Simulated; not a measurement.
# Counting the atoms in a cell of AgCl

AgCl (space group Pm3̄m, No. 221), a = 3.277 Å. This is the relaxed structure, by LDA.

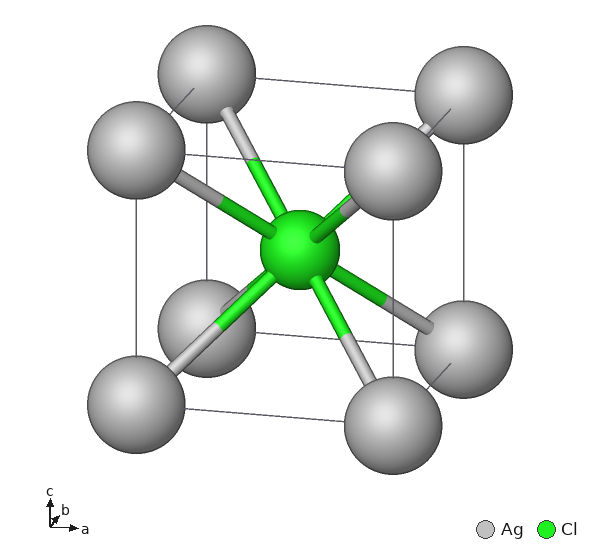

An atom on a face belongs half to this cell, one on an edge a quarter and one at a corner an eighth, since the neighbouring cells share it. That gives:

| element | place | drawn | share of each | atoms |
| --- | --- | --- | --- | --- |
| Ag | at a corner | 8 | 1/8 | 1 |
| Cl | inside | 1 | 1 | 1 |

So the cell holds 1 Ag and 1 Cl, which is one formula unit of AgCl.

Its volume is 35.19 Å³ and the atoms in it weigh 143.32 u, so the density is 143.32 × 1.6605 / 35.19 = 6.76 g/cm³.

This is not the usual form of AgCl, which has the space group Fm3̄m.

Cost of the run (cell relaxation, LDA, AgCl, 2 atoms, k-mesh 12×12×12, cutoff 420 eV): 2.9 s of wall time on 2 threads of Arm Neoverse V2, shared host.
